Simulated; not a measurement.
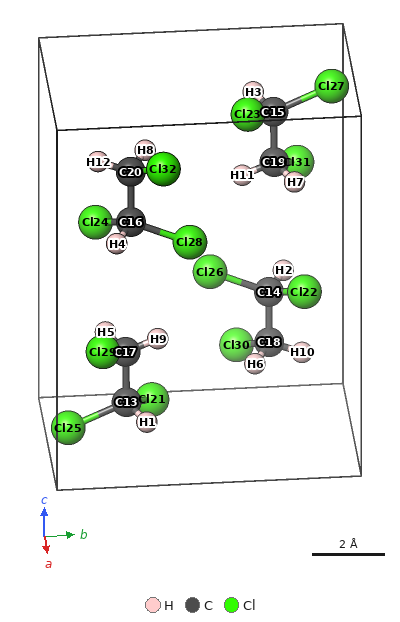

Fig. 1: The structure as given in the input (ball-and-stick view of the cell of the calculation, seen at an oblique angle; atoms are numbered from 1 in the order of the input).

Geometry relaxation of C₂H₃Cl₃ (part 1 of 3)

- system: C₂H₃Cl₃ (P2₁/c, 32 atoms in the cell)
- method: DFT PBE+D3(BJ), scalar-relativistic, plane waves, PAW, no spin polarisation

The structure derives from an entry of the Crystallography Open Database. Figures and captions count atoms from 1; the log counts them from 0 in places.

The input:
```yaml
crystal:
  lattice:
    - [5.1516, 0.0, 0.0]
    - [0.0, 8.5488, 0.0]
    - [-0.5154699872, 0.0, 11.3427933483]
  atoms:
    - { symbol: H, position: [0.9259, 0.2995, 0.1585] }
    - { symbol: H, position: [0.0741, 0.7995, 0.3415] }
    - { symbol: H, position: [0.0741, 0.7005, 0.8415] }
    - { symbol: H, position: [0.9259, 0.2005, 0.6585] }
    - { symbol: H, position: [0.5757, 0.1849, 0.3234] }
    - { symbol: H, position: [0.4243, 0.6849, 0.1766] }
    - { symbol: H, position: [0.4243, 0.8151, 0.6766] }
    - { symbol: H, position: [0.5757, 0.3151, 0.8234] }
    - { symbol: H, position: [0.7151, 0.3481, 0.3343] }
    - { symbol: H, position: [0.2849, 0.8481, 0.1657] }
    - { symbol: H, position: [0.2849, 0.6519, 0.6657] }
    - { symbol: H, position: [0.7151, 0.1519, 0.8343] }
    - { symbol: C, position: [0.7666, 0.2426, 0.17529] }
    - { symbol: C, position: [0.2334, 0.7426, 0.32471] }
    - { symbol: C, position: [0.2334, 0.7574, 0.82471] }
    - { symbol: C, position: [0.7666, 0.2574, 0.67529] }
    - { symbol: C, position: [0.7327, 0.2416, 0.30627] }
    - { symbol: C, position: [0.2673, 0.7416, 0.19373] }
    - { symbol: C, position: [0.2673, 0.7584, 0.69373] }
    - { symbol: C, position: [0.7327, 0.2584, 0.80627] }
    - { symbol: Cl, position: [0.49267, 0.3428, 0.10816] }
    - { symbol: Cl, position: [0.50733, 0.8428, 0.39184] }
    - { symbol: Cl, position: [0.50733, 0.6572, 0.89184] }
    - { symbol: Cl, position: [0.49267, 0.1572, 0.60816] }
    - { symbol: Cl, position: [0.78319, 0.0501, 0.11583] }
    - { symbol: Cl, position: [0.21681, 0.5501, 0.38417] }
    - { symbol: Cl, position: [0.21681, 0.9499, 0.88417] }
    - { symbol: Cl, position: [0.78319, 0.4499, 0.61583] }
    - { symbol: Cl, position: [0.007, 0.15071, 0.38063] }
    - { symbol: Cl, position: [0.993, 0.65071, 0.11937] }
    - { symbol: Cl, position: [0.993, 0.84929, 0.61937] }
    - { symbol: Cl, position: [0.007, 0.34929, 0.88063] }
basis:
  ecutwfc: 420
kpoints:
  mp_grid: { grid: [4, 4, 2] }
hamiltonian:
  xc: pbe
  dispersion: d3bj
scf:
  occupations: { method: gaussian, width: 0.1 }
output:
  forces: true
  stress: true
  eigenvalues: true
relax:
  adjacent_minimum: "off"
  f_tol: 0.05
  max_steps: 70
  cell: { stress_tol: 0.5 }
```

Hardware: 8 threads of Arm Neoverse V1, 24 GiB of memory available, shared host.

Command:
```bash
dft run input.yaml --threads 8 --pin off --max-ram 16384MiB --backend cpu --events-out ev --progress --plain --runs-dir out
```

Output:
```
Engine: dft, aarch64-unknown-linux-gnu
Pseudopotentials: kind: paw
Pseudopotential: H, paw, valence charge 1, recommended cutoff 420 eV (normal), H.paw
Pseudopotential: C, paw, valence charge 4, recommended cutoff 420 eV (normal), C.paw
Pseudopotential: Cl, paw, valence charge 7, recommended cutoff 420 eV (normal), Cl.paw
Functional definition: PBE
  parameter kappa = 0.804
  parameter beta = 0.06672455060314922
  exchange = pbe_x(kappa = kappa, mu = beta*pi^2/3)
  correlation = pbe_c(beta = beta)
Crystal: 32 atoms, lattice volume = 499.537 Å³
Basis set: ecut = 420 eV, 9771 PW (Γ), exchange–correlation on 72×120×160 points (8 copies of the dense FFT grid, shifted against one another)
Bands: 96, of which v1, the nominal top of the filled ones, is band 64 counted from 1 (63 counted from 0)
Symmetry: 4 space group operations
Space group: P21/c (ITA 14), of the structure as read, at distance tolerance 7.9e-5 Å
k-points: 18 of 32
Non-local potential: H, projectors of the file, l = 0: 2, l = 1: 1
Non-local potential: C, projectors of the file, l = 0: 2, l = 1: 2, l = 2: 1
Non-local potential: Cl, projectors of the file, l = 0: 2, l = 1: 2, l = 2: 2
PAW form: soft (Blöchl's): semilocal exchange-correlation on the pseudo side does not see the compensation charge
PAW one-centre angular grid: H, 110 points (default); XC on 64 Gauss nodes
PAW one-centre angular grid: C, 110 points (default); XC on 64 Gauss nodes
PAW one-centre angular grid: Cl, 110 points (default); XC on 64 Gauss nodes
Initial density: superposition of atomic densities (neutral atoms: chi_scale 0, normalization atom), corrected by the library's trained network
Initial wavefunctions: pseudopotential atomic-orbital guess
Functional: x = pbe(κ = 0.804, μ = 0.2195149727645171), c = pbe(β = 0.06672455060314922)
SCF iter   1: F=—  HF=-15158.468756 eV  |F-HF|=—  |Δ(HF+E_count)|=         —  Δρ=2.79e-3  dr2=4.36e-2  ethr=1.77e-3  ⟨swp⟩=6.4  Hψ=7759  notcnv=0  defer=156
preconditioner: auto → Resta (q_TF=auto, 2.174 Å⁻¹)  ε∞=2.8  [insulator: Δε(μ)=5.063 eV  Ē_g=13.970 eV  σ=0.100 eV  W_gap=1.00  n_scr=80 (ndim 8)  ℏωp=18.8 eV  f_vac=0.080  D(μ)=0.00/eV (n_scr^D=0)  ε∞_Penn≈2.8]
SCF iter   2: F=—  HF=-15158.460321 eV  |F-HF|=—  |Δ(HF+E_count)|=   8.44e-3  Δρ=1.28e-3  dr2=6.33e-3  ethr=3.41e-5  ⟨swp⟩=2.0  Hψ=3103  notcnv=0  defer=181
SCF iter   3: F=—  HF=-15158.459230 eV  |F-HF|=—  |Δ(HF+E_count)|=   1.09e-3  Δρ=4.45e-4  dr2=8.71e-4  ethr=4.95e-6  ⟨swp⟩=2.0  Hψ=2138  notcnv=0  defer=181
SCF iter   4: F=—  HF=-15158.459346 eV  |F-HF|=—  |Δ(HF+E_count)|=   1.16e-4  Δρ=1.26e-4  dr2=7.39e-5  ethr=6.81e-7  ⟨swp⟩=2.8  Hψ=2711  notcnv=0  defer=181
SCF iter   5: F=—  HF=-15158.459107 eV  |F-HF|=—  |Δ(HF+E_count)|=   2.40e-4  Δρ=3.14e-5  dr2=5.53e-6  ethr=5.77e-8  ⟨swp⟩=2.8  Hψ=2706  notcnv=0  defer=181
SCF iter   6: F=—  HF=-15158.459112 eV  |F-HF|=—  |Δ(HF+E_count)|=   5.48e-6  Δρ=7.41e-6  dr2=3.22e-7  ethr=4.32e-9  ⟨swp⟩=2.0  Hψ=2062  notcnv=0  defer=181
SCF iter   7: F=-15158.459113 eV  HF=-15158.459113 eV  |F-HF|=1.71e-8  |Δ(HF+E_count)|=   3.50e-7  Δρ=2.43e-6  dr2=3.13e-8  ethr=7.81e-11  ⟨swp⟩=14.8  Hψ=10114  notcnv=0
SCF 1 converged in 7 iterations: F = -15158.459113 eV  dr2 = 3.13e-8
  greatest PAW one-centre occupation: 0.910 electrons in one spin orbital (limit 2), on the Cl atom at site 23 (counted from 0), in its partial waves of l = 0
relax step   1: F+E_penalty+E_count = -15158.45911275 eV  Δ(F+E_penalty+E_count) = +0.000e0 eV  max|allowed force component| = 5.548e0 eV/Å  Δτ_max = 0.0000 Å  P = +7.470 GPa  Ω = 499.537 Å³  (7 SCF iters, dr2 threshold 1.00e-7 eV, accepted)
Crystal: 32 atoms, lattice volume = 502.010 Å³
Basis set: ecut = 420 eV, 9845 PW (Γ), exchange–correlation on 72×120×160 points (8 copies of the dense FFT grid, shifted against one another)
Initial density: handed on by an earlier stage of this run
Initial wavefunctions: those handed on with the density
iter 1 solved again at ethr=1.25e-3 eV; its pass at ethr=3.10e-3 eV (dr2=1.61e0 eV) is discarded
SCF iter   1: F=—  HF=-15162.367235 eV  |F-HF|=—  |Δ(HF+E_count)|=         —  Δρ=2.02e-2  dr2=1.57e0  ethr=1.25e-3  ⟨swp⟩=1.9  Hψ=8141  notcnv=0
preconditioner: auto → Resta (q_TF=auto, 2.173 Å⁻¹)  ε∞=2.9  [insulator: Δε(μ)=5.097 eV  Ē_g=13.712 eV  σ=0.100 eV  W_gap=1.00  n_scr=80 (ndim 8)  ℏωp=18.8 eV  f_vac=0.070  D(μ)=0.00/eV (n_scr^D=0)  ε∞_Penn≈2.9]
SCF iter   2: F=—  HF=-15161.984601 eV  |F-HF|=—  |Δ(HF+E_count)|=   3.83e-1  Δρ=7.74e-3  dr2=1.29e-1  ethr=1.23e-3  ⟨swp⟩=3.0  Hψ=3303  notcnv=0
SCF iter   3: F=—  HF=-15161.964504 eV  |F-HF|=—  |Δ(HF+E_count)|=   2.01e-2  Δρ=2.44e-3  dr2=1.11e-2  ethr=1.01e-4  ⟨swp⟩=2.8  Hψ=2809  notcnv=0
SCF iter   4: F=—  HF=-15161.964424 eV  |F-HF|=—  |Δ(HF+E_count)|=   7.96e-5  Δρ=3.42e-4  dr2=3.81e-4  ethr=8.66e-6  ⟨swp⟩=2.3  Hψ=2059  notcnv=0
SCF iter   5: F=—  HF=-15161.964244 eV  |F-HF|=—  |Δ(HF+E_count)|=   1.79e-4  Δρ=1.04e-4  dr2=6.07e-5  ethr=2.98e-7  ⟨swp⟩=2.3  Hψ=2422  notcnv=0
SCF iter   6: F=—  HF=-15161.964266 eV  |F-HF|=—  |Δ(HF+E_count)|=   2.14e-5  Δρ=3.01e-5  dr2=6.05e-6  ethr=4.74e-8  ⟨swp⟩=2.1  Hψ=2307  notcnv=0
SCF iter   7: F=-15161.964272 eV  HF=-15161.964272 eV  |F-HF|=3.41e-7  |Δ(HF+E_count)|=   5.85e-6  Δρ=6.52e-6  dr2=2.53e-7  ethr=2.50e-9  ⟨swp⟩=12.0  Hψ=9676  notcnv=0
SCF 2 converged in 7 iterations: F = -15161.964272 eV  dr2 = 2.53e-7
relax step   2: F+E_penalty+E_count = -15161.96427204 eV  Δ(F+E_penalty+E_count) = -3.505e0 eV  max|allowed force component| = 1.256e0 eV/Å  Δτ_max = 0.1250 Å  P = +1.922 GPa  Ω = 502.010 Å³  energy of the carried Pulay correction = -2.597e-3 eV  (7 SCF iters, dr2 threshold 3.20e-6 eV, accepted)
Crystal: 32 atoms, lattice volume = 518.933 Å³
Basis set: ecut = 420 eV, 10173 PW (Γ), exchange–correlation on 72×120×160 points (8 copies of the dense FFT grid, shifted against one another)
iter 1 solved again at ethr=4.37e-4 eV; its pass at ethr=3.10e-3 eV (dr2=5.60e-1 eV) is discarded
SCF iter   1: F=—  HF=-15162.340428 eV  |F-HF|=—  |Δ(HF+E_count)|=         —  Δρ=1.35e-2  dr2=5.37e-1  ethr=4.37e-4  ⟨swp⟩=1.2  Hψ=8107  notcnv=0
preconditioner: auto → Resta (q_TF=auto, 2.161 Å⁻¹)  ε∞=2.8  [insulator: Δε(μ)=5.039 eV  Ē_g=13.607 eV  σ=0.100 eV  W_gap=1.00  n_scr=84 (ndim 8)  ℏωp=18.4 eV  f_vac=0.087  D(μ)=0.00/eV (n_scr^D=0)  ε∞_Penn≈2.8]
SCF iter   2: F=—  HF=-15162.223018 eV  |F-HF|=—  |Δ(HF+E_count)|=   1.17e-1  Δρ=6.51e-3  dr2=1.02e-1  ethr=4.19e-4  ⟨swp⟩=2.9  Hψ=2982  notcnv=0
SCF iter   3: F=—  HF=-15162.202692 eV  |F-HF|=—  |Δ(HF+E_count)|=   2.03e-2  Δρ=1.13e-3  dr2=5.81e-3  ethr=8.00e-5  ⟨swp⟩=2.8  Hψ=2819  notcnv=0
SCF iter   4: F=—  HF=-15162.202048 eV  |F-HF|=—  |Δ(HF+E_count)|=   6.45e-4  Δρ=2.41e-4  dr2=2.01e-4  ethr=4.54e-6  ⟨swp⟩=2.2  Hψ=2622  notcnv=0
SCF iter   5: F=—  HF=-15162.201845 eV  |F-HF|=—  |Δ(HF+E_count)|=   2.03e-4  Δρ=7.24e-5  dr2=3.47e-5  ethr=1.57e-7  ⟨swp⟩=2.1  Hψ=2644  notcnv=0
SCF iter   6: F=-15162.201853 eV  HF=-15162.201852 eV  |F-HF|=1.76e-6  |Δ(HF+E_count)|=   6.93e-6  Δρ=2.05e-5  dr2=2.40e-6  ethr=2.50e-9  ⟨swp⟩=8.8  Hψ=9885  notcnv=0
SCF 3 converged in 6 iterations: F = -15162.201853 eV  dr2 = 2.40e-6
relax step   3: F+E_penalty+E_count = -15162.20185340 eV  Δ(F+E_penalty+E_count) = -2.376e-1 eV  max|allowed force component| = 2.341e-1 eV/Å  Δτ_max = 0.0903 Å  P = +0.176 GPa  Ω = 518.933 Å³  energy of the carried Pulay correction = -2.003e-2 eV  (6 SCF iters, dr2 threshold 3.20e-6 eV, accepted)
Crystal: 32 atoms, lattice volume = 508.910 Å³
Basis set: ecut = 420 eV, 9971 PW (Γ), exchange–correlation on 72×120×160 points (8 copies of the dense FFT grid, shifted against one another)
iter 1 solved again at ethr=6.55e-5 eV; its pass at ethr=3.10e-3 eV (dr2=8.39e-2 eV) is discarded
SCF iter   1: F=—  HF=-15162.253818 eV  |F-HF|=—  |Δ(HF+E_count)|=         —  Δρ=6.14e-3  dr2=8.72e-2  ethr=6.55e-5  ⟨swp⟩=1.3  Hψ=7475  notcnv=0
preconditioner: auto → Resta (q_TF=auto, 2.168 Å⁻¹)  ε∞=2.9  [insulator: Δε(μ)=4.999 eV  Ē_g=13.617 eV  σ=0.100 eV  W_gap=1.00  n_scr=84 (ndim 8)  ℏωp=18.6 eV  f_vac=0.068  D(μ)=0.00/eV (n_scr^D=0)  ε∞_Penn≈2.9]
SCF iter   2: F=—  HF=-15162.237737 eV  |F-HF|=—  |Δ(HF+E_count)|=   1.61e-2  Δρ=2.97e-3  dr2=1.95e-2  ethr=6.55e-5  ⟨swp⟩=2.0  Hψ=2591  notcnv=0
SCF iter   3: F=—  HF=-15162.234837 eV  |F-HF|=—  |Δ(HF+E_count)|=   2.90e-3  Δρ=4.60e-4  dr2=9.66e-4  ethr=1.53e-5  ⟨swp⟩=2.0  Hψ=2880  notcnv=0
SCF iter   4: F=—  HF=-15162.234437 eV  |F-HF|=—  |Δ(HF+E_count)|=   4.00e-4  Δρ=1.23e-4  dr2=7.95e-5  ethr=7.55e-7  ⟨swp⟩=2.1  Hψ=2667  notcnv=0
SCF iter   5: F=—  HF=-15162.234466 eV  |F-HF|=—  |Δ(HF+E_count)|=   2.91e-5  Δρ=3.81e-5  dr2=8.39e-6  ethr=6.21e-8  ⟨swp⟩=2.1  Hψ=2657  notcnv=0
SCF iter   6: F=-15162.234474 eV  HF=-15162.234473 eV  |F-HF|=5.21e-7  |Δ(HF+E_count)|=   7.69e-6  Δρ=1.09e-5  dr2=7.70e-7  ethr=2.50e-9  ⟨swp⟩=9.0  Hψ=8378  notcnv=0
SCF 4 converged in 6 iterations: F = -15162.234474 eV  dr2 = 7.70e-7
relax step   4: F+E_penalty+E_count = -15162.23447400 eV  Δ(F+E_penalty+E_count) = -3.262e-2 eV  max|allowed force component| = 5.900e-2 eV/Å  Δτ_max = 0.0602 Å  P = +0.009 GPa  Ω = 508.910 Å³  energy of the carried Pulay correction = -9.775e-3 eV  (6 SCF iters, dr2 threshold 3.20e-6 eV, accepted)
Crystal: 32 atoms, lattice volume = 507.996 Å³
Basis set: ecut = 420 eV, 9945 PW (Γ), exchange–correlation on 72×120×160 points (8 copies of the dense FFT grid, shifted against one another)
iter 1 solved again at ethr=1.63e-5 eV; its pass at ethr=3.10e-3 eV (dr2=2.08e-2 eV) is discarded
SCF iter   1: F=—  HF=-15162.232900 eV  |F-HF|=—  |Δ(HF+E_count)|=         —  Δρ=2.96e-3  dr2=2.07e-2  ethr=1.63e-5  ⟨swp⟩=2.2  Hψ=7124  notcnv=0
preconditioner: auto → Resta (q_TF=auto, 2.168 Å⁻¹)  ε∞=2.9  [insulator: Δε(μ)=4.995 eV  Ē_g=13.613 eV  σ=0.100 eV  W_gap=1.00  n_scr=80 (ndim 8)  ℏωp=18.6 eV  f_vac=0.069  D(μ)=0.00/eV (n_scr^D=0)  ε∞_Penn≈2.9]
SCF iter   2: F=—  HF=-15162.228780 eV  |F-HF|=—  |Δ(HF+E_count)|=   4.12e-3  Δρ=1.40e-3  dr2=4.20e-3  ethr=1.62e-5  ⟨swp⟩=2.1  Hψ=2584  notcnv=0
SCF iter   3: F=—  HF=-15162.228239 eV  |F-HF|=—  |Δ(HF+E_count)|=   5.41e-4  Δρ=2.64e-4  dr2=3.44e-4  ethr=3.28e-6  ⟨swp⟩=2.1  Hψ=2881  notcnv=0
SCF iter   4: F=—  HF=-15162.228195 eV  |F-HF|=—  |Δ(HF+E_count)|=   4.45e-5  Δρ=6.60e-5  dr2=2.15e-5  ethr=2.68e-7  ⟨swp⟩=2.2  Hψ=2592  notcnv=0
SCF iter   5: F=—  HF=-15162.227899 eV  |F-HF|=—  |Δ(HF+E_count)|=   2.96e-4  Δρ=1.38e-5  dr2=1.56e-6  ethr=1.68e-8  ⟨swp⟩=2.4  Hψ=2735  notcnv=0
SCF iter   6: F=-15162.227900 eV  HF=-15162.227900 eV  |F-HF|=7.15e-8  |Δ(HF+E_count)|=   1.05e-6  Δρ=4.73e-6  dr2=1.45e-7  ethr=1.70e-10  ⟨swp⟩=10.1  Hψ=8793  notcnv=0
SCF 5 converged in 6 iterations: F = -15162.227900 eV  dr2 = 1.45e-7
relax step   5: F+E_penalty+E_count = -15162.22789996 eV  Δ(F+E_penalty+E_count) = +6.574e-3 eV  max|allowed force component| = 1.242e-1 eV/Å  Δτ_max = 0.0194 Å  P = -0.063 GPa  Ω = 507.996 Å³  energy of the carried Pulay correction = -8.830e-3 eV  (6 SCF iters, dr2 threshold 2.18e-7 eV, rejected (line search))
Crystal: 32 atoms, lattice volume = 508.050 Å³
Basis set: ecut = 420 eV, 9953 PW (Γ), exchange–correlation on 72×120×160 points (8 copies of the dense FFT grid, shifted against one another)
iter 1 solved again at ethr=8.40e-6 eV; its pass at ethr=3.10e-3 eV (dr2=1.08e-2 eV) is discarded
SCF iter   1: F=—  HF=-15162.240433 eV  |F-HF|=—  |Δ(HF+E_count)|=         —  Δρ=2.21e-3  dr2=1.13e-2  ethr=8.40e-6  ⟨swp⟩=2.8  Hψ=7124  notcnv=0
preconditioner: auto → Resta (q_TF=auto, 2.168 Å⁻¹)  ε∞=2.9  [insulator: Δε(μ)=4.983 eV  Ē_g=13.623 eV  σ=0.100 eV  W_gap=1.00  n_scr=80 (ndim 8)  ℏωp=18.6 eV  f_vac=0.073  D(μ)=0.00/eV (n_scr^D=0)  ε∞_Penn≈2.9]
SCF iter   2: F=—  HF=-15162.238184 eV  |F-HF|=—  |Δ(HF+E_count)|=   2.25e-3  Δρ=1.06e-3  dr2=2.36e-3  ethr=8.40e-6  ⟨swp⟩=2.0  Hψ=2589  notcnv=0
SCF iter   3: F=—  HF=-15162.237850 eV  |F-HF|=—  |Δ(HF+E_count)|=   3.35e-4  Δρ=2.05e-4  dr2=2.13e-4  ethr=1.84e-6  ⟨swp⟩=2.0  Hψ=2880  notcnv=0
SCF iter   4: F=—  HF=-15162.237824 eV  |F-HF|=—  |Δ(HF+E_count)|=   2.59e-5  Δρ=4.84e-5  dr2=1.18e-5  ethr=1.67e-7  ⟨swp⟩=2.4  Hψ=2677  notcnv=0
SCF iter   5: F=—  HF=-15162.237518 eV  |F-HF|=—  |Δ(HF+E_count)|=   3.06e-4  Δρ=1.07e-5  dr2=8.84e-7  ethr=9.22e-9  ⟨swp⟩=2.6  Hψ=2753  notcnv=0
SCF iter   6: F=—  HF=-15162.237519 eV  |F-HF|=—  |Δ(HF+E_count)|=   6.05e-7  Δρ=3.04e-6  dr2=5.67e-8  ethr=6.91e-10  ⟨swp⟩=2.0  Hψ=2514  notcnv=0
SCF iter   7: F=-15162.237519 eV  HF=-15162.237519 eV  |F-HF|=4.49e-9  |Δ(HF+E_count)|=   6.64e-8  Δρ=1.39e-6  dr2=1.21e-8  ethr=2.50e-11  ⟨swp⟩=9.1  Hψ=7583  notcnv=0
SCF 6 converged in 7 iterations: F = -15162.237519 eV  dr2 = 1.21e-8
relax step   6: F+E_penalty+E_count = -15162.23751860 eV  Δ(F+E_penalty+E_count) = -3.045e-3 eV  max|allowed force component| = 1.786e-2 eV/Å  Δτ_max = 0.0070 Å  P = -0.005 GPa  Ω = 508.050 Å³  energy of the carried Pulay correction = -8.886e-3 eV  (7 SCF iters, accepted)
Initial wavefunctions: pseudopotential atomic-orbital guess (no wavefunctions were taken with the density)
iter 1 solved again at ethr=3.58e-7 eV; its pass at ethr=3.10e-3 eV (dr2=4.58e-4 eV) is discarded
SCF iter   1: F=—  HF=-15162.243834 eV  |F-HF|=—  |Δ(HF+E_count)|=         —  Δρ=1.04e-4  dr2=3.04e-6  ethr=3.58e-7  ⟨swp⟩=3.3  Hψ=12871  notcnv=0
preconditioner: auto → Resta (q_TF=auto, 2.168 Å⁻¹)  ε∞=2.9  [insulator: Δε(μ)=4.985 eV  Ē_g=13.622 eV  σ=0.100 eV  W_gap=1.00  n_scr=80 (ndim 8)  ℏωp=18.6 eV  f_vac=0.072  D(μ)=0.00/eV (n_scr^D=0)  ε∞_Penn≈2.9]
SCF iter   2: F=—  HF=-15162.245185 eV  |F-HF|=—  |Δ(HF+E_count)|=   1.35e-3  Δρ=5.26e-5  dr2=7.22e-7  ethr=2.38e-9  ⟨swp⟩=2.1  Hψ=2699  notcnv=0
SCF iter   3: F=—  HF=-15162.245667 eV  |F-HF|=—  |Δ(HF+E_count)|=   4.82e-4  Δρ=5.31e-6  dr2=4.46e-8  ethr=5.64e-10  ⟨swp⟩=2.0  Hψ=2880  notcnv=0
SCF iter   4: F=-15162.245670 eV  HF=-15162.245670 eV  |F-HF|=1.12e-8  |Δ(HF+E_count)|=   3.13e-6  Δρ=5.86e-7  dr2=7.04e-10  ethr=2.50e-11  ⟨swp⟩=8.8  Hψ=7163  notcnv=0
SCF 7 converged in 4 iterations: F = -15162.245670 eV  dr2 = 7.04e-10
relax step   7: F+E_penalty+E_count = -15162.24567000 eV  Δ(F+E_penalty+E_count) = -8.151e-3 eV  max|allowed force component| = 1.599e-2 eV/Å  Δτ_max = 0.0000 Å  P = -0.013 GPa  Ω = 508.050 Å³  stress off target by 5.50e-2 GPa  SCF on the basis re-selected at this cell (its energy is not comparable with the rows above)  (4 SCF iters)
```

Cost: the PBE+D3(BJ) cell relaxation behind this (32 atoms in its input) took 66 s on 8 threads of Arm Neoverse V1. The machine was shared, so the time is rough. The program was a development build.
